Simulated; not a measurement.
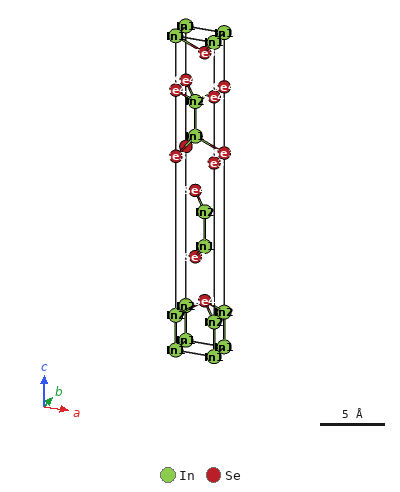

*The structure as given in the input (ball-and-stick view of the cell 3 times as large as that of the calculation, set on its symmetry axes, seen slightly off an axis; atoms are numbered from 1 in the order of the input). An atom can appear more than once, as a periodic image.*

**InSe: molecular dynamics (part 1 of 2)**

- system: InSe (R3m, 4 atoms in the cell)
- method: DFT, r2SCAN, plane waves, PAW, no spin polarisation

The structure derives from an entry of the Crystallography Open Database. The geometry comes from this level: r2scan-rvv10. It belongs to a series of runs on one base structure; here: npt_langevin at 600 K. Figures and captions count atoms from 1; the log counts them from 0 in places.

### Log
```
Warning: md: disabling space-group detection — thermal motion breaks the input geometry's symmetry, so no spatial operation reduces the k-mesh or symmetrises the density; time reversal is kept, so that k and −k are solved as one point where they differ and the mesh holds both, and exact exchange and, on two spinor components, a DFT+U term hold to it where the run has them: on two components no moment then forms, and a state that bears one, which a typed moment (crystal.atoms[].spin; refused beside efield: under a hybrid functional) reaches, can lie lower, under hf by electronvolts; crystal.symmetry.detect: false (a key that needs symmetry detection or time reversal refuses this as the deck is read) with time_reversal: false beside it drops time reversal too
basis.fft_grid_basis auto: the FFT boxes are laid along the combinations [[1, 0, -1], [0, 1, -1], [0, 0, 1]] of the cell's own vectors, 4.021, 4.021 and 8.725 Å long. The dense box has 30×30×72 points. Along the cell's own vectors, as sized, it would have 72×72×72, 5.76 times as many. basis.fft_grid_basis: typed keeps the cell's own vectors: state it where this run's energies or levels are differenced outside the engine with another run's, or held beside a run that keeps those vectors.
Engine: dft, aarch64-unknown-linux-gnu
Pseudopotentials: kind: paw
Pseudopotential: In, paw, valence charge 13, recommended cutoff 500 eV (meta_gga), In.paw
Pseudopotential: Se, paw, valence charge 16, recommended cutoff 500 eV (meta_gga), Se.paw
Functional definition: r2SCAN
  parameter k0 = 0.174
  parameter k1 = 0.065
  parameter a1 = 4.9479
  exchange = r2scan_x(k0 = k0, k1 = k1, a1 = a1)
  correlation = r2scan_c
Crystal: 4 atoms, lattice volume = 117.775 Å³
Basis set: ecut = 500 eV (smoothed over ±3.0 %; plane waves to 520.2 eV, density to 2080.8 eV), 3199 PW (Γ), FFT grids on a1−a3, a2−a3, a3, exchange–correlation on 120×120×288 points (64 copies of the dense FFT grid, shifted against one another)
Bands: 35, of which v1, the nominal top of the filled ones, is band 29 counted from 1 (28 counted from 0)
Symmetry: 1 space group operations
k-points: 36 of 64 (time reversal used)
Non-local potential: In, projectors of the file, l = 0: 2, l = 1: 2, l = 2: 2, l = 3: 2
Non-local potential: Se, projectors of the file, l = 0: 2, l = 1: 2, l = 2: 3, l = 3: 1
PAW form: soft (Blöchl's): semilocal exchange-correlation on the pseudo side does not see the compensation charge
PAW frozen core: In, regenerated for the run's functional (the file was generated under x = pbe(κ = 0.804, μ = 0.2195149727645171), c = pbe(β = 0.06672455060314922))
PAW frozen core: Se, regenerated for the run's functional (the file was generated under x = pbe(κ = 0.804, μ = 0.2195149727645171), c = pbe(β = 0.06672455060314922))
PAW one-centre angular grid: In, 590 points (default); XC on 289 of its mesh's 2783 points in the sphere
PAW one-centre angular grid: Se, 590 points (default); XC on 160 Gauss nodes
Initial density: superposition of atomic densities (neutral atoms: chi_scale 0, normalization atom), corrected by the library's trained network
Initial wavefunctions: pseudopotential atomic-orbital guess
Functional: x = r2scan, c = r2scan; τ floored in thin density (d = 2e-4 eV/Å³)
SCF iter   1: F=—  HF=-22182.527035 eV  |F-HF|=—  |Δ(HF+E_count)|=         —  Δρ=6.17e-3  dr2=3.95e-2  dr2_τ=1.60e-2  ethr=1.77e-3  ⟨swp⟩=6.7  Hψ=5414  notcnv=0
preconditioner: auto → Resta (q_TF=auto, 2.424 Å⁻¹)  ε∞=3.0  [insulator: Δε(μ)=0.803 eV  Ē_g=14.802 eV  σ=0.052 eV  W_gap=1.00  n_scr=30 (ndim 8)  ℏωp=21.1 eV  f_vac=0.090  D(μ)=0.00/eV (n_scr^D=0)  ε∞_Penn≈3.0]
SCF iter   2: F=—  HF=-22182.538781 eV  |F-HF|=—  |Δ(HF+E_count)|=   1.17e-2  Δρ=2.55e-3  dr2=5.59e-3  dr2_τ=2.76e-4  ethr=6.81e-5  ⟨swp⟩=2.1  Hψ=2461  notcnv=0  defer=37
SCF iter   3: F=—  HF=-22182.539103 eV  |F-HF|=—  |Δ(HF+E_count)|=   3.22e-4  Δρ=7.67e-4  dr2=6.35e-4  dr2_τ=2.02e-5  ethr=9.63e-6  ⟨swp⟩=2.0  Hψ=1849  notcnv=0  defer=1
automatic band count: iteration 3 solves 34 bands in place of 35: the levels show a gap, and the empty bands left out lie too high to hold charge; the band table lists the bands solved (type scf.n_extra_bands for more)
SCF iter   4: F=—  HF=-22182.539197 eV  |F-HF|=—  |Δ(HF+E_count)|=   9.37e-5  Δρ=2.12e-4  dr2=5.70e-5  dr2_τ=2.08e-6  ethr=1.09e-6  ⟨swp⟩=2.0  Hψ=2267  notcnv=0  defer=1
SCF iter   5: F=—  HF=-22182.539206 eV  |F-HF|=—  |Δ(HF+E_count)|=   9.55e-6  Δρ=6.05e-5  dr2=4.92e-6  dr2_τ=1.58e-7  ethr=9.83e-8  ⟨swp⟩=2.0  Hψ=2267  notcnv=0  defer=1
SCF iter   6: F=—  HF=-22182.539211 eV  |F-HF|=—  |Δ(HF+E_count)|=   4.77e-6  Δρ=1.64e-5  dr2=7.12e-7  dr2_τ=1.36e-8  ethr=8.48e-9  ⟨swp⟩=2.0  Hψ=1853  notcnv=0  defer=1
SCF iter   7: F=—  HF=-22182.539211 eV  |F-HF|=—  |Δ(HF+E_count)|=   1.99e-7  Δρ=5.43e-6  dr2=5.20e-8  dr2_τ=3.17e-9  ethr=1.23e-9  ⟨swp⟩=3.0  Hψ=2277  notcnv=0  defer=1
SCF iter   8: F=—  HF=-22182.539211 eV  |F-HF|=—  |Δ(HF+E_count)|=   3.26e-8  Δρ=1.90e-6  dr2=5.03e-9  dr2_τ=6.06e-10  ethr=8.97e-11  ⟨swp⟩=2.0  Hψ=1907  notcnv=0  defer=1
SCF iter   9: F=-22182.539211 eV  HF=-22182.539211 eV  |F-HF|=1.27e-10  |Δ(HF+E_count)|=   1.51e-9  Δρ=3.68e-7  dr2=1.69e-10  dr2_τ=1.22e-11  ethr=6.90e-12  ⟨swp⟩=4.0  Hψ=3866  notcnv=0
SCF 1 converged in 9 iterations: F = -22182.539211 eV  dr2 = 1.69e-10
  greatest PAW one-centre occupation: 1.000 electrons in one spin orbital (limit 2), on the Se atom at site 3 (counted from 0), in its partial waves of l = 2
md step     0: t =     0.00 fs  T =   450.0 K  F+E_penalty+E_count = -22182.53921148 eV  E_kin = 0.232668 eV  conserved = -22182.55310841 eV  P_inst = 1.1795 GPa  V = 117.7753 Å³  selection 1  (9 SCF iters)
Crystal: 4 atoms, lattice volume = 117.742 Å³
Initial density: handed on by an earlier stage of this run
Initial wavefunctions: those handed on with the density
iter 1 solved again at ethr=3.23e-7 eV; its pass at ethr=3.10e-3 eV (dr2=1.87e-4 eV) is discarded
SCF iter   1: F=—  HF=-22182.538349 eV  |F-HF|=—  |Δ(HF+E_count)|=         —  Δρ=3.72e-4  dr2=1.37e-4  dr2_τ=5.62e-4  ethr=3.23e-7  ⟨swp⟩=3.0  Hψ=6022  notcnv=0
automatic band count: iteration 1 solves 33 bands in place of 35: the levels show a gap, and the empty bands left out lie too high to hold charge; the band table lists the bands solved (type scf.n_extra_bands for more)
preconditioner: auto → Resta (q_TF=auto, 2.425 Å⁻¹)  ε∞=3.3  [insulator: Δε(μ)=0.826 eV  Ē_g=13.885 eV  σ=0.052 eV  W_gap=1.00  n_scr=30 (ndim 8)  ℏωp=21.1 eV  f_vac=0.091  D(μ)=0.00/eV (n_scr^D=0)  ε∞_Penn≈3.3]
SCF iter   2: F=—  HF=-22182.538794 eV  |F-HF|=—  |Δ(HF+E_count)|=   4.45e-4  Δρ=1.48e-4  dr2=1.42e-5  dr2_τ=1.50e-6  ethr=2.36e-7  ⟨swp⟩=2.1  Hψ=1878  notcnv=0
SCF iter   3: F=—  HF=-22182.538796 eV  |F-HF|=—  |Δ(HF+E_count)|=   1.92e-6  Δρ=7.22e-5  dr2=4.00e-6  dr2_τ=9.22e-8  ethr=2.45e-8  ⟨swp⟩=2.1  Hψ=2080  notcnv=0
SCF iter   4: F=—  HF=-22182.538799 eV  |F-HF|=—  |Δ(HF+E_count)|=   2.95e-6  Δρ=1.37e-5  dr2=3.52e-7  dr2_τ=7.83e-9  ethr=6.90e-9  ⟨swp⟩=3.0  Hψ=2192  notcnv=0
SCF iter   5: F=—  HF=-22182.538799 eV  |F-HF|=—  |Δ(HF+E_count)|=   6.41e-8  Δρ=4.87e-6  dr2=4.61e-8  dr2_τ=1.74e-9  ethr=6.07e-10  ⟨swp⟩=2.0  Hψ=2232  notcnv=0
SCF iter   6: F=-22182.538799 eV  HF=-22182.538799 eV  |F-HF|=2.10e-9  |Δ(HF+E_count)|=   1.26e-9  Δρ=1.50e-6  dr2=3.43e-9  dr2_τ=5.22e-11  ethr=6.90e-12  ⟨swp⟩=3.1  Hψ=5566  notcnv=0
SCF 2 converged in 6 iterations: F = -22182.538799 eV  dr2 = 3.43e-9
md step     1: t =     1.00 fs  T =   459.8 K  F+E_penalty+E_count = -22182.53879902 eV  E_kin = 0.237739 eV  conserved = -22182.55310720 eV  P_inst = 1.1831 GPa  V = 117.7424 Å³  selection 1  (6 SCF iters)
[... from here on the SCF iterations and repeated set-up lines of each step are left out, up to the last step ...]
SCF 3 converged in 6 iterations: F = -22182.537956 eV  dr2 = 3.13e-9
md step     2: t =     2.00 fs  T =   468.1 K  F+E_penalty+E_count = -22182.53795646 eV  E_kin = 0.242003 eV  conserved = -22182.55310567 eV  P_inst = 1.1992 GPa  V = 117.6859 Å³  selection 1  (6 SCF iters)
SCF 4 converged in 6 iterations: F = -22182.536896 eV  dr2 = 3.39e-9
md step     3: t =     3.00 fs  T =   412.7 K  F+E_penalty+E_count = -22182.53689601 eV  E_kin = 0.213408 eV  conserved = -22182.55310138 eV  P_inst = 1.1910 GPa  V = 117.6317 Å³  selection 1  (6 SCF iters)
SCF 5 converged in 6 iterations: F = -22182.536036 eV  dr2 = 3.57e-9
md step     4: t =     4.00 fs  T =   366.3 K  F+E_penalty+E_count = -22182.53603619 eV  E_kin = 0.189399 eV  conserved = -22182.55309901 eV  P_inst = 1.1648 GPa  V = 117.6342 Å³  selection 1  (6 SCF iters)
SCF 6 converged in 5 iterations: F = -22182.535752 eV  dr2 = 9.92e-10
md step     5: t =     5.00 fs  T =   328.2 K  F+E_penalty+E_count = -22182.53575230 eV  E_kin = 0.169667 eV  conserved = -22182.55310338 eV  P_inst = 1.0904 GPa  V = 117.7513 Å³  selection 1  (5 SCF iters)
SCF 7 converged in 4 iterations: F = -22182.535664 eV  dr2 = 2.91e-9
md step     6: t =     6.00 fs  T =   264.8 K  F+E_penalty+E_count = -22182.53566377 eV  E_kin = 0.136916 eV  conserved = -22182.55310144 eV  P_inst = 0.9818 GPa  V = 117.9251 Å³  selection 1  (4 SCF iters)
SCF 8 converged in 4 iterations: F = -22182.535520 eV  dr2 = 1.49e-9
md step     7: t =     7.00 fs  T =   268.4 K  F+E_penalty+E_count = -22182.53552005 eV  E_kin = 0.138780 eV  conserved = -22182.55309532 eV  P_inst = 0.9075 GPa  V = 118.1038 Å³  selection 1  (4 SCF iters)
SCF 9 converged in 4 iterations: F = -22182.535442 eV  dr2 = 3.33e-9
md step     8: t =     8.00 fs  T =   265.6 K  F+E_penalty+E_count = -22182.53544167 eV  E_kin = 0.137316 eV  conserved = -22182.55309838 eV  P_inst = 0.8263 GPa  V = 118.3040 Å³  selection 1  (4 SCF iters)
SCF 10 converged in 4 iterations: F = -22182.535249 eV  dr2 = 3.93e-9
md step     9: t =     9.00 fs  T =   260.6 K  F+E_penalty+E_count = -22182.53524889 eV  E_kin = 0.134747 eV  conserved = -22182.55309290 eV  P_inst = 0.7461 GPa  V = 118.5025 Å³  selection 1  (4 SCF iters)
SCF 11 converged in 6 iterations: F = -22182.534809 eV  dr2 = 1.35e-9
md step    10: t =    10.00 fs  T =   270.2 K  F+E_penalty+E_count = -22182.53480907 eV  E_kin = 0.139689 eV  conserved = -22182.55309393 eV  P_inst = 0.6847 GPa  V = 118.6725 Å³  selection 1  (6 SCF iters)
SCF 12 converged in 5 iterations: F = -22182.534231 eV  dr2 = 5.79e-10
md step    11: t =    11.00 fs  T =   304.7 K  F+E_penalty+E_count = -22182.53423133 eV  E_kin = 0.157554 eV  conserved = -22182.55310910 eV  P_inst = 0.6179 GPa  V = 118.8860 Å³  selection 1  (5 SCF iters)
SCF 13 converged in 5 iterations: F = -22182.533559 eV  dr2 = 6.60e-10
md step    12: t =    12.00 fs  T =   334.9 K  F+E_penalty+E_count = -22182.53355878 eV  E_kin = 0.173176 eV  conserved = -22182.55310205 eV  P_inst = 0.5399 GPa  V = 119.1353 Å³  selection 1  (5 SCF iters)
SCF 14 converged in 5 iterations: F = -22182.532811 eV  dr2 = 6.41e-10
md step    13: t =    13.00 fs  T =   316.9 K  F+E_penalty+E_count = -22182.53281120 eV  E_kin = 0.163848 eV  conserved = -22182.55310713 eV  P_inst = 0.4456 GPa  V = 119.3811 Å³  selection 1  (5 SCF iters)
SCF 15 converged in 5 iterations: F = -22182.531724 eV  dr2 = 3.75e-10
md step    14: t =    14.00 fs  T =   314.1 K  F+E_penalty+E_count = -22182.53172426 eV  E_kin = 0.162378 eV  conserved = -22182.55310684 eV  P_inst = 0.3581 GPa  V = 119.6288 Å³  selection 1  (5 SCF iters)
SCF 16 converged in 9 iterations: F = -22182.530337 eV  dr2 = 2.72e-10
md step    15: t =    15.00 fs  T =   290.0 K  F+E_penalty+E_count = -22182.53033719 eV  E_kin = 0.149924 eV  conserved = -22182.55310179 eV  P_inst = 0.2658 GPa  V = 119.8660 Å³  selection 2  (9 SCF iters)
SCF 17 converged in 6 iterations: F = -22182.528758 eV  dr2 = 1.65e-9
md step    16: t =    16.00 fs  T =   332.8 K  F+E_penalty+E_count = -22182.52875811 eV  E_kin = 0.172081 eV  conserved = -22182.55309617 eV  P_inst = 0.2324 GPa  V = 120.0486 Å³  selection 2  (6 SCF iters)
SCF 18 converged in 7 iterations: F = -22182.527194 eV  dr2 = 7.45e-10
md step    17: t =    17.00 fs  T =   281.4 K  F+E_penalty+E_count = -22182.52719389 eV  E_kin = 0.145480 eV  conserved = -22182.55309152 eV  P_inst = 0.1770 GPa  V = 120.1919 Å³  selection 2  (7 SCF iters)
SCF 19 converged in 4 iterations: F = -22182.525718 eV  dr2 = 3.24e-9
md step    18: t =    18.00 fs  T =   289.0 K  F+E_penalty+E_count = -22182.52571789 eV  E_kin = 0.149406 eV  conserved = -22182.55309108 eV  P_inst = 0.1492 GPa  V = 120.3328 Å³  selection 2  (4 SCF iters)
SCF 20 converged in 4 iterations: F = -22182.524009 eV  dr2 = 1.23e-9
md step    19: t =    19.00 fs  T =   309.4 K  F+E_penalty+E_count = -22182.52400912 eV  E_kin = 0.159973 eV  conserved = -22182.55309493 eV  P_inst = 0.1251 GPa  V = 120.4785 Å³  selection 2  (4 SCF iters)
Crystal: 4 atoms, lattice volume = 120.626 Å³
Basis set: ecut = 500 eV (smoothed over ±3.0 %; plane waves to 520.2 eV, density to 2080.8 eV), 3265 PW (Γ), FFT grids on a1−a3, a2−a3, a3, exchange–correlation on 128×128×288 points (64 copies of the dense FFT grid, shifted against one another)
iter 1 solved again at ethr=3.13e-7 eV; its pass at ethr=3.10e-3 eV (dr2=1.81e-4 eV) is discarded
SCF iter   1: F=—  HF=-22182.521707 eV  |F-HF|=—  |Δ(HF+E_count)|=         —  Δρ=3.17e-4  dr2=1.58e-4  dr2_τ=4.73e-4  ethr=3.13e-7  ⟨swp⟩=3.0  Hψ=6065  notcnv=0
automatic band count: iteration 1 solves 33 bands in place of 35: the levels show a gap, and the empty bands left out lie too high to hold charge; the band table lists the bands solved (type scf.n_extra_bands for more)
preconditioner: auto → Resta (q_TF=auto, 2.415 Å⁻¹)  ε∞=3.3  [insulator: Δε(μ)=0.776 eV  Ē_g=13.805 eV  σ=0.052 eV  W_gap=1.00  n_scr=30 (ndim 8)  ℏωp=20.8 eV  f_vac=0.102  D(μ)=0.00/eV (n_scr^D=0)  ε∞_Penn≈3.3]
SCF iter   2: F=—  HF=-22182.522122 eV  |F-HF|=—  |Δ(HF+E_count)|=   4.15e-4  Δρ=1.22e-4  dr2=1.27e-5  dr2_τ=1.49e-6  ethr=2.72e-7  ⟨swp⟩=2.0  Hψ=1873  notcnv=0
SCF iter   3: F=—  HF=-22182.522122 eV  |F-HF|=—  |Δ(HF+E_count)|=   1.10e-7  Δρ=6.64e-5  dr2=3.54e-6  dr2_τ=9.24e-8  ethr=2.19e-8  ⟨swp⟩=2.2  Hψ=1497  notcnv=0
SCF iter   4: F=—  HF=-22182.522194 eV  |F-HF|=—  |Δ(HF+E_count)|=   7.18e-5  Δρ=1.48e-5  dr2=4.25e-7  dr2_τ=2.46e-8  ethr=6.10e-9  ⟨swp⟩=2.0  Hψ=2052  notcnv=0
SCF iter   5: F=—  HF=-22182.522194 eV  |F-HF|=—  |Δ(HF+E_count)|=   2.32e-8  Δρ=4.99e-6  dr2=3.44e-8  dr2_τ=9.13e-10  ethr=7.33e-10  ⟨swp⟩=2.0  Hψ=2232  notcnv=0
SCF iter   6: F=-22182.522194 eV  HF=-22182.522194 eV  |F-HF|=1.89e-9  |Δ(HF+E_count)|=   2.02e-8  Δρ=1.15e-6  dr2=1.63e-9  dr2_τ=6.15e-11  ethr=6.90e-12  ⟨swp⟩=3.0  Hψ=5292  notcnv=0
SCF 21 converged in 6 iterations: F = -22182.522194 eV  dr2 = 1.63e-9
md step    20: t =    20.00 fs  T =   313.0 K  F+E_penalty+E_count = -22182.52219361 eV  E_kin = 0.161821 eV  conserved = -22182.55309081 eV  P_inst = 0.0952 GPa  V = 120.6260 Å³  selection 2  (6 SCF iters)
Basis set: ecut = 500 eV, 3079 PW (Γ), FFT grids on a1−a3, a2−a3, a3, exchange–correlation on 120×120×288 points (64 copies of the dense FFT grid, shifted against one another)
Initial wavefunctions: pseudopotential atomic-orbital guess (no wavefunctions were taken with the density)
iter 1 solved again at ethr=1.45e-7 eV; its pass at ethr=3.10e-3 eV (dr2=8.43e-5 eV) is discarded
SCF iter   1: F=—  HF=-22182.522188 eV  |F-HF|=—  |Δ(HF+E_count)|=         —  Δρ=1.70e-6  dr2=2.29e-9  dr2_τ=1.14e-9  ethr=1.45e-7  ⟨swp⟩=3.2  Hψ=8417  notcnv=0
eigensolver tolerance schedule: the retry pair's looser diagonalisation over-reported the residual by 36855.82 of it (diagonalisation noise at an unbounded share of the residual, at the tolerance the schedule requests for it); recorded, not acted on — ethr = c·dr2/N_el stays at c = 1.0e-1
preconditioner: auto → Resta (q_TF=auto, 2.415 Å⁻¹)  ε∞=3.0  [insulator: Δε(μ)=0.774 eV  Ē_g=14.661 eV  σ=0.052 eV  W_gap=1.00  n_scr=30 (ndim 8)  ℏωp=20.8 eV  f_vac=0.102  D(μ)=0.00/eV (n_scr^D=0)  ε∞_Penn≈3.0]
SCF iter   2: F=—  HF=-22182.522191 eV  |F-HF|=—  |Δ(HF+E_count)|=   3.21e-6  Δρ=1.11e-6  dr2=9.18e-10  dr2_τ=7.59e-11  ethr=3.94e-12  ⟨swp⟩=5.8  Hψ=5188  notcnv=0
SCF iter   3: F=-22182.522191 eV  HF=-22182.522191 eV  |F-HF|=3.71e-10  |Δ(HF+E_count)|=   1.06e-9  Δρ=4.90e-7  dr2=2.57e-10  dr2_τ=1.01e-11  ethr=1.58e-12  ⟨swp⟩=2.0  Hψ=4375  notcnv=0
SCF 22 converged in 3 iterations: F = -22182.522191 eV  dr2 = 2.57e-10
```

The r2SCAN dynamics run behind this (4 atoms in its input) took 2.4 min of wall time on 4 threads of Arm Neoverse V2, with a peak memory of 0.83 GiB. Command: `dft run input.yaml --threads 4 --pin off --max-ram 3686MiB --backend cpu --events-out ev --progress --plain --runs-dir out`. The host was shared, and the program was a development build.
